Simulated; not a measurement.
# TaCl₄F: a spread of methods and bases, part 2 of 2

Gaussian basis; the settings change from run to run. The steps go on from the part before.

## (6) r2SCAN50/def2-SVPD

Options: D3(BJ) with three-body dispersion.

Contents of in.yaml:

```yaml
crystal:
  periodic: [false, false, false]
  atoms:
    - {symbol: F, position_ang: [-0.834356, 0.140538, -1.709654]}
    - {symbol: Ta, position_ang: [-0.017785, -0.006227, -0.057920]}
    - {symbol: Cl, position_ang: [-2.061174, -0.733045, 0.764722]}
    - {symbol: Cl, position_ang: [0.999141, -1.921934, 0.614646]}
    - {symbol: Cl, position_ang: [1.928436, 0.738328, -1.076890]}
    - {symbol: Cl, position_ang: [0.027837, 1.718242, 1.418796]}
basis:
  gaussian: {orbitals: def2-SVPD}
hamiltonian: {xc: {name: r2SCAN50}, dispersion: d3bjatm}
```

Command:

```bash
> dft run in.yaml --threads 4 --pin off --events-out ev --progress --plain --max-ram 11315MiB
```

Output:

```text
Functional definition: r2SCAN50
  name "r2SCAN50"
  cite "Bursch, Neugebauer, Ehlert & Grimme, J. Chem. Phys. 156, 134105 (2022) doi:10.1063/5.0086040"
  cite "Furness, Kaplan, Ning, Perdew & Sun, J. Phys. Chem. Lett. 11, 8208 (2020) doi:10.1021/acs.jpclett.0c02405"
  cite "Furness, Kaplan, Ning, Perdew & Sun, J. Phys. Chem. Lett. 11, 9248 (2020) doi:10.1021/acs.jpclett.0c03077"
  parent r2scan
  parameter a = 0.5
  parameter k0 = 0.174
  parameter k1 = 0.065
  parameter a1 = 4.9479
  exchange = (1 - a)*r2scan_x(k0 = k0, k1 = k1, a1 = a1) + a*exact_x
  correlation = r2scan_c
1752 factors; their error is unknown
mean field evaluation 1: about -54336.7201 eV, gradient 4.8e1 eV
mean field evaluation 2: about -54319.7434 eV, gradient 1.1e2 eV
mean field evaluation 4: about -54341.7557 eV, gradient 3.0e0 eV
mean field evaluation 8: about -54341.7694 eV, gradient 4.9e-2 eV
mean field evaluation 16: about -54342.5777 eV, gradient 4.1e-5 eV
mean field -54342.57767532 eV, -1997.0528948457 hartree, gradient 4.1e-5 eV, S^2 0.000000; 0 other end points of the search recorded, 0 dependent functions left out
reference -54342.57768717 eV, -1997.0528952812 hartree; 45, 45 occupied and 121, 121 virtual orbitals, 1752 factors
Total energy: -54342.68991696 eV, -1997.0570196501 hartree
```

Run time: 7 s. Hardware: 4 threads of Arm Neoverse V2, shared host; peak memory 0.58 GiB.

## (7) rPW86-PBE/def2-TZVPP

Options: coordinates scaled by 0.92.

Contents of in.yaml:

```yaml
crystal:
  periodic: [false, false, false]
  atoms:
    - {symbol: F, position_ang: [-0.767608, 0.129295, -1.572882]}
    - {symbol: Ta, position_ang: [-0.016362, -0.005729, -0.053287]}
    - {symbol: Cl, position_ang: [-1.896280, -0.674401, 0.703544]}
    - {symbol: Cl, position_ang: [0.919210, -1.768180, 0.565474]}
    - {symbol: Cl, position_ang: [1.774161, 0.679261, -0.990739]}
    - {symbol: Cl, position_ang: [0.025610, 1.580782, 1.305293]}
basis:
  gaussian: {orbitals: def2-TZVPP}
hamiltonian: {xc: {name: rPW86-PBE}}
output: {forces: true}
```

Same command.

Output:

```text
Functional definition: rPW86-PBE
  name "rPW86-PBE"
  cite "Murray, Lee & Langreth, J. Chem. Theory Comput. 5, 2754 (2009) doi:10.1021/ct900365q"
  cite "Perdew, Burke & Ernzerhof, Phys. Rev. Lett. 77, 3865 (1996) doi:10.1103/PhysRevLett.77.3865"
  parent pbe
  exchange = rpw86_x
  correlation = pbe_c
1669 factors; their error is unknown
mean field evaluation 1: about -54412.8990 eV, gradient 5.0e1 eV
mean field evaluation 2: about -54396.6600 eV, gradient 1.1e2 eV
mean field evaluation 4: about -54416.7489 eV, gradient 3.7e0 eV
mean field evaluation 8: about -54416.7739 eV, gradient 5.9e-2 eV
mean field evaluation 16: about -54416.7366 eV, gradient 5.0e-5 eV
mean field -54416.73661947 eV, -1999.7781857767 hartree, gradient 5.0e-5 eV, S^2 0.000000; 0 other end points of the search recorded, 0 dependent functions left out
the calculation of the forces begins
reference -54416.73673283 eV, -1999.7781899427 hartree; 45, 45 occupied and 210, 210 virtual orbitals, 1669 factors
Total energy: -54416.73673283 eV, -1999.7781899427 hartree
Atom 0 at    -0.767608     0.129295    -1.572882 Å, force    -4.025374     0.723582    -8.142316 eV/Å
Atom 1 at    -0.016362    -0.005729    -0.053287 Å, force     1.210455    -0.217305     2.448585 eV/Å
Atom 2 at    -1.896280    -0.674401     0.703544 Å, force    -5.723848    -2.016444     2.215726 eV/Å
Atom 3 at     0.919210    -1.768180     0.565474 Å, force     3.025005    -5.702561     1.997091 eV/Å
Atom 4 at     1.774161     0.679261    -0.990739 Å, force     5.380364     2.078765    -2.909822 eV/Å
Atom 5 at     0.025610     1.580782     1.305293 Å, force     0.133398     5.133964     4.390737 eV/Å
Dipole moment:     0.029675    -0.005416     0.059913 e Å
```

Wall time 9.5 s (4 threads of Arm Neoverse V2, shared host); peak memory 0.54 GiB.

Largest force 9.112 eV/Å, dipole 0.32 D.

## (8) B3LYP5/def2-TZVP

Contents of in.yaml:

```yaml
crystal:
  periodic: [false, false, false]
  atoms:
    - {symbol: F, position_ang: [-0.834356, 0.140538, -1.709654]}
    - {symbol: Ta, position_ang: [-0.017785, -0.006227, -0.057920]}
    - {symbol: Cl, position_ang: [-2.061174, -0.733045, 0.764722]}
    - {symbol: Cl, position_ang: [0.999141, -1.921934, 0.614646]}
    - {symbol: Cl, position_ang: [1.928436, 0.738328, -1.076890]}
    - {symbol: Cl, position_ang: [0.027837, 1.718242, 1.418796]}
basis:
  gaussian: {orbitals: def2-TZVP}
hamiltonian: {xc: {name: B3LYP5}}
output: {forces: true}
```

Same command.

Output:

```text
Functional definition: B3LYP5
  name "B3LYP5"
  cite "Stephens, Devlin, Chabalowski & Frisch, J. Phys. Chem. 98, 11623 (1994) doi:10.1021/j100096a001"
  cite "Becke, Phys. Rev. A 38, 3098 (1988) doi:10.1103/PhysRevA.38.3098"
  cite "Lee, Yang & Parr, Phys. Rev. B 37, 785 (1988) doi:10.1103/PhysRevB.37.785"
  cite "Vosko, Wilk & Nusair, Can. J. Phys. 58, 1200 (1980) doi:10.1139/p80-159"
  parameter a0 = 0.2
  parameter ax = 0.72
  parameter ac = 0.81
  exchange = (1 - a0 - ax)*slater_x + ax*b88_x + a0*exact_x
  correlation = (1 - ac)*vwn5_c + ac*lyp_c
1582 factors; their error is unknown
mean field evaluation 1: about -54358.5961 eV, gradient 5.0e1 eV
mean field evaluation 2: about -54313.5656 eV, gradient 1.8e2 eV
mean field evaluation 4: about -54363.1489 eV, gradient 6.4e0 eV
mean field evaluation 8: about -54363.2251 eV, gradient 1.7e-1 eV
mean field evaluation 16: about -54363.3521 eV, gradient 4.8e-5 eV
mean field -54363.35208591 eV, -1997.8163403538 hartree, gradient 4.8e-5 eV, S^2 0.000000; 0 other end points of the search recorded, 0 dependent functions left out
the calculation of the forces begins
reference -54363.35238202 eV, -1997.8163512355 hartree; 45, 45 occupied and 174, 174 virtual orbitals, 1582 factors
Total energy: -54363.35238202 eV, -1997.8163512355 hartree
Atom 0 at    -0.834356     0.140538    -1.709654 Å, force    -0.228050     0.041046    -0.461247 eV/Å
Atom 1 at    -0.017785    -0.006227    -0.057920 Å, force     0.052094    -0.009334     0.105683 eV/Å
Atom 2 at    -2.061174    -0.733045     0.764722 Å, force    -0.398995    -0.136365     0.135210 eV/Å
Atom 3 at     0.999141    -1.921934     0.614646 Å, force     0.207769    -0.394372     0.134787 eV/Å
Atom 4 at     1.928436     0.738328    -1.076890 Å, force     0.359577     0.143371    -0.214832 eV/Å
Atom 5 at     0.027837     1.718242     1.418796 Å, force     0.007605     0.355655     0.300398 eV/Å
Dipole moment:     0.061627    -0.011156     0.124547 e Å
```

Run time: 6 s. Hardware: 4 threads of Arm Neoverse V2, shared host; peak memory 0.8 GiB.

Largest force 0.516 eV/Å, dipole 0.67 D.

## (9) LC-wPBE/def2-SVP

Set apart from the defaults: charge -1, multiplicity 2, atoms shaken by 0.15 Å.

Contents of in.yaml:

```yaml
crystal:
  periodic: [false, false, false]
  atoms:
    - {symbol: F, position_ang: [-0.822480, 0.130470, -1.643450]}
    - {symbol: Ta, position_ang: [0.327619, -0.331042, 0.223436]}
    - {symbol: Cl, position_ang: [-2.078057, -0.555160, 0.906129]}
    - {symbol: Cl, position_ang: [0.940091, -1.772358, 0.422411]}
    - {symbol: Cl, position_ang: [1.958350, 0.866454, -0.785527]}
    - {symbol: Cl, position_ang: [0.246707, 1.668083, 1.307697]}
basis:
  gaussian: {orbitals: def2-SVP}
total_charge: -1
magnetization: {spin_polarized: true, initial_magnetization: 1}
hamiltonian: {xc: {name: LC-wPBE}}
output: {forces: true}
```

Launched as before.

Output:

```text
Functional definition: LC-wPBE
  name "LC-wPBE"
  cite "Vydrov & Scuseria, J. Chem. Phys. 125, 234109 (2006) doi:10.1063/1.2409292"
  cite "Heyd & Scuseria, J. Chem. Phys. 120, 7274 (2004) doi:10.1063/1.1668634"
  cite "Ernzerhof & Perdew, J. Chem. Phys. 109, 3313 (1998) doi:10.1063/1.476928"
  cite "Perdew, Burke & Ernzerhof, Phys. Rev. Lett. 77, 3865 (1996) doi:10.1103/PhysRevLett.77.3865"
  parent pbe
  parameter omega = 0.4/bohr
  exchange = pbe_x_sr(omega) + exact_x_lr(omega)
  correlation = pbe_c
1232 factors; their error is unknown
367 factors; integrals over basis functions are off by at most 1.1e-5 eV
mean field evaluation 1: about -54316.1250 eV, gradient 2.7e1 eV
mean field evaluation 2: about -54312.4661 eV, gradient 4.6e1 eV
mean field evaluation 4: about -54320.0840 eV, gradient 2.3e0 eV
mean field evaluation 8: about -54320.1505 eV, gradient 3.6e-1 eV
mean field evaluation 16: about -54320.2607 eV, gradient 5.4e-3 eV
mean field -54320.26068178 eV, -1996.2327604601 hartree, gradient 1.2e-5 eV, S^2 0.753138; 2 other end points of the search recorded, 0 dependent functions left out
the calculation of the forces begins
reference -54320.26068179 eV, -1996.2327604605 hartree; 46, 45 occupied and 72, 73 virtual orbitals, 1232 factors
Total energy: -54320.26068179 eV, -1996.2327604605 hartree
Atom 0 at    -0.822480     0.130470    -1.643450 Å, force     1.818262    -1.344431     2.414425 eV/Å
Atom 1 at     0.327619    -0.331042     0.223436 Å, force   -31.798574    61.144040   -12.987828 eV/Å
Atom 2 at    -2.078057    -0.555160     0.906129 Å, force     0.660323    -0.744757     0.175696 eV/Å
Atom 3 at     0.940091    -1.772358     0.422411 Å, force    26.450075   -61.354260     9.140484 eV/Å
Atom 4 at     1.958350     0.866454    -0.785527 Å, force     2.858255     0.257204    -1.664536 eV/Å
Atom 5 at     0.246707     1.668083     1.307697 Å, force     0.011659     2.042204     2.921758 eV/Å
Dipole moment:     1.059666    -1.292579     0.470504 e Å
```

Run time: 12 s. Hardware: 4 threads of Arm Neoverse V2, shared host; peak memory 0.51 GiB.

Largest force 70.131 eV/Å, ⟨S²⟩ 0.753.

## (10) All runs side by side

| level | charge | multiplicity | geometry | functions | energy (eV) | time |
| --- | --- | --- | --- | --- | --- | --- |
| wB97/def2-SVP | 0 | 1 | relaxed | 118 | -54349.322 | 11 s |
| LC-wPBE/def2-SVP | 0 | 1 | shaken | 118 | -54334.273 | 1.9 s |
| revPBE0/def2-mTZVPP | 0 | 3 | relaxed | 168 | -54357.198 | 11 s |
| MP2/def2-TZVPD | 0 | 3 | relaxed, point charge | 267 | -54294.900 | 4.2 min |
| r2SCAN50/def2-SVPD | 0 | 1 | relaxed | 166 | -54342.690 | 7 s |
| rPW86-PBE/def2-TZVPP | 0 | 1 | scaled | 255 | -54416.737 | 9.5 s |
| B3LYP5/def2-TZVP | 0 | 1 | relaxed | 219 | -54363.352 | 6 s |
| LC-wPBE/def2-SVP | -1 | 2 | shaken | 118 | -54320.261 | 12 s |

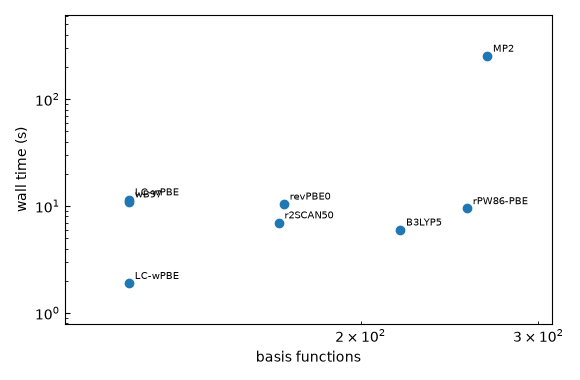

Wall time against the number of basis functions (shared host).

## (11) What came out

What follows sums up all 2 parts.

```
                                         quantity                    value
                                             runs                        8
                                         quickest  LC-wPBE/def2-SVP, 1.9 s
                                          slowest  MP2/def2-TZVPD, 4.2 min
spread of total energies, same state and geometry                  20.7 eV
                  dipole, same state and geometry           0.43 to 0.67 D
```

What this shows: MP2/def2-TZVPD took 134 times as long as LC-wPBE/def2-SVP. The jobs differ in tasks and options as well as level. The totals spread over 21 eV; they can't be compared across methods or bases. At the PBE0-D4/def2-TZVP geometry and in the same state, the sound runs without point charges leave forces up to 0.52 eV/Å (B3LYP5/def2-TZVP), against 9.1 eV/Å where the atoms were moved.
